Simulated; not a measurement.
Run report: InP, single-point calculation (part 1 of 2)

InP (slab, 18 atoms in the cell), computed with DFT PBEsol, scalar-relativistic, plane waves, PAW, no spin polarisation.

The structure derives from an entry of the Crystallography Open Database. It belongs to a series of runs on one base structure; here: (2 1 0) slab cut from the bulk. Figures and captions count atoms from 1; the log counts them from 0 in places.

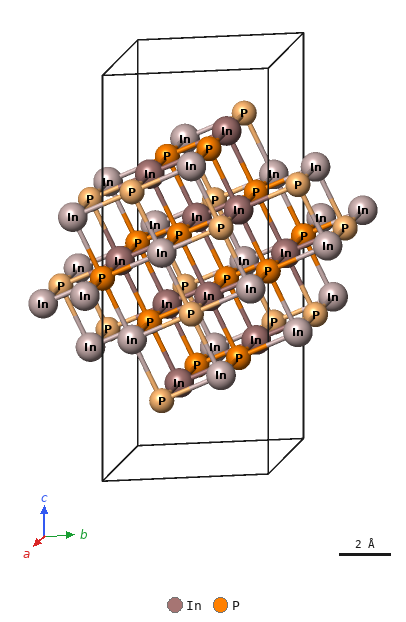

The structure (ball-and-stick view of the cell of the calculation, with the vacuum cut short, seen slightly off an axis; neighbours outside the cell are drawn fainter). An atom can appear more than once, as a periodic image.

The input:
```yaml
crystal:
  lattice:
    - [5.4591339269, 0.0, 0.0]
    - [-2.7295669635, 6.1034972794, 0.0]
    - [0.0, 0.0, 24.7655956471]
  atoms:
    - { symbol: In, position: [0.7, 0.4, 0.3028394757] }
    - { symbol: P, position: [0.2, 0.4, 0.3028394757] }
    - { symbol: In, position: [0.4, 0.8, 0.3521296067] }
    - { symbol: P, position: [0.9, 0.8, 0.3521296067] }
    - { symbol: In, position: [0.1, 0.2, 0.4014197378] }
    - { symbol: P, position: [0.6, 0.2, 0.4014197378] }
    - { symbol: In, position: [0.8, 0.6, 0.4507098689] }
    - { symbol: P, position: [0.3, 0.6, 0.4507098689] }
    - { symbol: In, position: [0.5, 0.0, 0.5] }
    - { symbol: P, position: [0.0, 0.0, 0.5] }
    - { symbol: In, position: [0.2, 0.4, 0.5492901311] }
    - { symbol: P, position: [0.7, 0.4, 0.5492901311] }
    - { symbol: In, position: [0.9, 0.8, 0.5985802622] }
    - { symbol: P, position: [0.4, 0.8, 0.5985802622] }
    - { symbol: In, position: [0.6, 0.2, 0.6478703933] }
    - { symbol: P, position: [0.1, 0.2, 0.6478703933] }
    - { symbol: In, position: [0.3, 0.6, 0.6971605243] }
    - { symbol: P, position: [0.8, 0.6, 0.6971605243] }
basis:
  ecutwfc: 420
kpoints:
  mp_grid: { grid: [7, 6, 1] }
hamiltonian:
  xc: pbesol
scf:
  occupations: { method: gaussian, width: 0.1 }
output:
  forces: true
  stress: true
  eigenvalues: true
  write_density: true
  write_potential: true
  elf: true
  volumetric_format: npy
efield:
  axis: 3
  dipole_correction: true
  ramp_width: 0.04
```

Machine: 2 threads of Arm Neoverse V1, 24 GiB of memory available, shared host.

Command:
```bash
dft run input.yaml --threads 2 --pin off --max-ram 5120MiB --backend cpu --events-out ev --progress --plain --runs-dir out
```

The program's output:
```
Warning: crystal.symmetry: narrowed to the stabiliser of the k-point mesh — unitary ops 2 → 1; excluded 1 operation that carries a point of the 7×6×1 mesh (shift [0, 0, 0]) off the mesh (the run samples exactly the mesh kpoints.mp_grid names, as under crystal.symmetry.detect: false, and its converged state has the mesh's symmetry, not the crystal's; ε∞, the Born charges and the force constants of a linear response (`dielectric:` by the response, `phonons.method: dfpt`) are averaged over those of the crystal's operations that the state keeps within a tolerance, where `mesh_tensors`, `unaveraged_element` or `gamma_mean_max_change_ev_ang2` stands beside them; a row that `dielectric.field_direction` solves alone is averaged likewise, with nothing beside; a Γ-centred mesh of equal divisions is mapped onto itself by every operation and keeps the whole group, as does a half-shifted one under kpoints.further_shifts: images)
Engine: dft, aarch64-unknown-linux-gnu
Pseudopotentials: kind: paw
Pseudopotential: In, paw, valence charge 13, recommended cutoff 420 eV (normal), In.paw
Pseudopotential: P, paw, valence charge 5, recommended cutoff 420 eV (normal), P.paw
Functional definition: PBEsol
  exchange = pbesol_x
  correlation = pbesol_c
Crystal: 18 atoms, lattice volume = 825.185 Å³
Basis set: ecut = 420 eV, 16107 PW (Γ), exchange–correlation on 80×90×360 points (8 copies of the dense FFT grid, shifted against one another)
Bands: 99, of which v1, the nominal top of the filled ones, is band 81 counted from 1 (80 counted from 0)
Symmetry: 1 space group operations
k-points: 22 of 42 (time reversal used)
Non-local potential: In, projectors of the file, l = 0: 2, l = 1: 2, l = 2: 2, l = 3: 2
Non-local potential: P, projectors of the file, l = 0: 2, l = 1: 2, l = 2: 2
PAW form: soft (Blöchl's): semilocal exchange-correlation on the pseudo side does not see the compensation charge
PAW frozen core: In, regenerated for the run's functional, and the local potential with it (the file was generated under x = pbe(κ = 0.804, μ = 0.2195149727645171), c = pbe(β = 0.06672455060314922))
PAW frozen core: P, regenerated for the run's functional, and the local potential with it (the file was generated under x = pbe(κ = 0.804, μ = 0.2195149727645171), c = pbe(β = 0.06672455060314922))
PAW one-centre angular grid: In, 590 points (default); XC on 64 Gauss nodes
PAW one-centre angular grid: P, 110 points (default); XC on 64 Gauss nodes
Initial density: superposition of atomic densities (neutral atoms: chi_scale 0, normalization atom), corrected by the library's trained network
Initial wavefunctions: pseudopotential atomic-orbital guess
Functional: x = pbesol(κ = 0.804, μ = 0.12345679012345678), c = pbesol(β = 0.046)
SCF iter   1: F=—  HF=-56386.610457 eV  |F-HF|=—  |Δ(HF+E_count)|=         —  Δρ=4.27e-3  dr2=3.67e-1  ethr=1.77e-3  p=0.000 e·Å  D=3.98e-14 V/Å  ΔV_dip=-0.00 eV  dr2_dipole=1.37e-6  V_vac-E_F(+/−)=4.67/4.67 eV  ⟨swp⟩=10.6  Hψ=10661  notcnv=0  defer=36
efield: sawtooth ramp at fractional position 0.9800 (placed from the atoms, in the widest stretch of the axis that holds none; the zero of the levels goes with the place), width 0.0400; the density the first Hamiltonian is built on has a dipole p = 0.000 e·Å; the dipole correction subtracts the counter field D = 3.98e-14 V/Å, which shifts the + side's vacuum level by -0.00 eV against the − side's; the planar-averaged density in the ramp window peaks in size at 3.3e-6 e/Å³
preconditioner: auto → LDOS  [metal: Δε(μ)=0.019 eV  Ē_g=12.665 eV  σ=0.100 eV  W_gap=0.11  n_scr=132 (ndim 8)  ℏωp=16.5 eV  f_vac=0.491  D(μ)=10.39/eV (n_scr^D=56)  β→1.0]
SCF iter   2: F=—  HF=-56386.533331 eV  |F-HF|=—  |Δ(HF+E_count)|=   7.71e-2  Δρ=2.05e-3  dr2=4.40e-2  ethr=2.27e-4  p=-0.000 e·Å  D=-6.78e-6 V/Å  ΔV_dip=0.00 eV  dr2_dipole=8.96e-7  V_vac-E_F(+/−)=4.53/4.53 eV  ⟨swp⟩=2.4  Hψ=4435  notcnv=0  defer=215
SCF iter   3: F=—  HF=-56386.528620 eV  |F-HF|=—  |Δ(HF+E_count)|=   4.71e-3  Δρ=1.08e-3  dr2=1.86e-2  ethr=2.72e-5  p=-0.000 e·Å  D=-4.07e-6 V/Å  ΔV_dip=0.00 eV  dr2_dipole=6.20e-8  V_vac-E_F(+/−)=4.53/4.53 eV  ⟨swp⟩=2.0  Hψ=3744  notcnv=0  defer=215
SCF iter   4: F=—  HF=-56386.524617 eV  |F-HF|=—  |Δ(HF+E_count)|=   4.00e-3  Δρ=2.16e-4  dr2=1.37e-3  ethr=1.15e-5  p=-0.000 e·Å  D=-1.08e-6 V/Å  ΔV_dip=0.00 eV  dr2_dipole=8.74e-9  V_vac-E_F(+/−)=4.51/4.51 eV  ⟨swp⟩=2.0  Hψ=3744  notcnv=0  defer=215
SCF iter   5: F=—  HF=-56386.524453 eV  |F-HF|=—  |Δ(HF+E_count)|=   1.63e-4  Δρ=1.11e-4  dr2=3.55e-4  ethr=8.43e-7  p=-0.000 e·Å  D=-3.19e-7 V/Å  ΔV_dip=0.00 eV  dr2_dipole=1.30e-9  V_vac-E_F(+/−)=4.51/4.51 eV  ⟨swp⟩=2.7  Hψ=3793  notcnv=0  defer=215
SCF iter   6: F=—  HF=-56386.524403 eV  |F-HF|=—  |Δ(HF+E_count)|=   5.08e-5  Δρ=3.17e-5  dr2=2.20e-5  ethr=2.19e-7  p=0.000 e·Å  D=1.04e-8 V/Å  ΔV_dip=-0.00 eV  dr2_dipole=6.96e-13  V_vac-E_F(+/−)=4.51/4.51 eV  ⟨swp⟩=2.7  Hψ=4032  notcnv=0  defer=215
SCF iter   7: F=—  HF=-56386.524287 eV  |F-HF|=—  |Δ(HF+E_count)|=   1.16e-4  Δρ=1.11e-5  dr2=1.56e-6  ethr=1.36e-8  p=0.000 e·Å  D=5.65e-8 V/Å  ΔV_dip=-0.00 eV  dr2_dipole=1.04e-11  V_vac-E_F(+/−)=4.51/4.51 eV  ⟨swp⟩=2.9  Hψ=4066  notcnv=0  defer=186
SCF iter   8: F=—  HF=-56386.524288 eV  |F-HF|=—  |Δ(HF+E_count)|=   1.00e-6  Δρ=3.10e-6  dr2=1.22e-7  ethr=9.65e-10  p=0.000 e·Å  D=1.01e-9 V/Å  ΔV_dip=-0.00 eV  dr2_dipole=2.14e-12  V_vac-E_F(+/−)=4.51/4.51 eV  ⟨swp⟩=2.1  Hψ=3765  notcnv=0  defer=176
SCF iter   9: F=-56386.524288 eV  HF=-56386.524288 eV  |F-HF|=4.79e-9  |Δ(HF+E_count)|=   1.89e-7  Δρ=1.02e-6  dr2=2.45e-8  ethr=6.17e-11  p=0.000 e·Å  D=1.95e-9 V/Å  ΔV_dip=-0.00 eV  dr2_dipole=5.29e-13  V_vac-E_F(+/−)=4.51/4.51 eV  ⟨swp⟩=22.1  Hψ=20559  notcnv=0
SCF 1 converged in 9 iterations: F = -56386.524288 eV  dr2 = 2.45e-8
  greatest PAW one-centre occupation: 0.983 electrons in one spin orbital (limit 2), on the In atom at site 16 (counted from 0), in its partial waves of l = 2
WARN: The output density's exchange-correlation potential varies sharply where the density is thin. Do not read a vacuum level from v_tot or v_xc, or from such a field of the output density. On a cell that repeats whose density bears no net charge and no dipole along the vacuum's axis use v_es (v_loc + v_h of the components); under efield.dipole_correction with no amplitude use v_es + v_field, which holds any external_charges[].barrier, or the levels of the report's work_function block, which leave it out; under a non-zero efield.amplitude the vacuum is tilted and has no level; on a cell that repeats and bears such a dipole with no correction it is tilted too, and efield.dipole_correction with no amplitude gives each side of its ramp a level where efield: is served; in a cell that repeats whose density bears a net charge (total_charge, or a fill off its count) it is curved and has none; of a slab under crystal.periodic whose density bears no net charge use v_es, which has a level on each side, short of where the two are joined; of another it falls or rises all the way out and has none; of a slab beside external_charges read slab_vacuum_level instead, which it has where they leave it neutral. The grid or the basis barely resolves most such structure, and the values can differ between equally converged runs; as a rule a tighter scf.convergence.dr2_threshold does not remove it. Where the density itself ripples (under the LDA too) a higher basis.ecutwfc lessens it. The files hold the spikes' plane waves up to the density's cutoff. Files: v_tot_of_output_density and the like, and their columns of v_z.tsv (output.write_potential); v_xc_of_output_density and the like, and their columns of v_comp_z.tsv (output.write_potential_components). Measured: with its Gaussian average of σ = 0.25 Å subtracted twice, the exchange-correlation potential is over 0.1 eV at 39 of the grid points where the equally averaged density (valence and model cores) is under 1e-3 e/Å³, and 0.201 eV at the most among them, at an averaged density of 9.8e-9 e/Å³. See output.write_potential in the manual, Limitations
SCF converged after 9 iterations
Free energy (F): -56386.524288 eV
Harris-Foulkes:  -56386.524288 eV  (|F-HF|=4.79e-9)
Internal energy: -56386.470270 eV  (E = F + TS)
E sigma→0 (E₀):  -56386.497279 eV
Entropy (-TS):   -0.054018 eV (-3.001 meV/atom)
Fermi energy:    1.816378 eV
Dipole field:    D = -0.000000 V/Å  (p = -0.000002 e·Å, saw-weighted, corrected)
Work function:   Φ+ = 4.5120 eV   Φ− = 4.5120 eV
Levels:          The Fermi level and band energies are counted from a zero that moves with the ramp; work functions are not
--- Per-component energies (eV) ---
  E_band       = -1316.223915
  E_kinetic    = 2803.927658
  E_local      = -101808.217793  (includes V_loc(G=0)·N_el)
  E_nonlocal   = 3625.100155
  E_hartree    = 49146.665061
  E_xc         = -2461.630982
  E_vxc        = -1434.059664  (∫ρ·V_xc dr)
  E_paw        = -41745.323087  (= ΣΔE_a)
  E_vpaw       = -2796.296628  (= ΣTr[D̂ρ^β])
  E_aug_tail   = 0.000258  (compensation charges beyond the density's cutoff)
  E_efield     = 0.000000  (sawtooth field / dipole correction)
  E_vefield    = 0.000000  (∫n·V_field dr)
  E_ewald      = 34050.470473
  E_core_change = 2.537987  (= ΣΔE_core)
  E_smearing   = -0.054018  (= −TS)
  E_closure    = -0.000000  (closes the sum)
  Σ components = -56386.524288   (vs F -56386.524288, Δ=0.00e0)
```

Timing: the PBEsol single point behind this (18 atoms in its input) took 3.4 min of wall time on 2 threads of Arm Neoverse V1. The machine was shared, and the program was a development build.
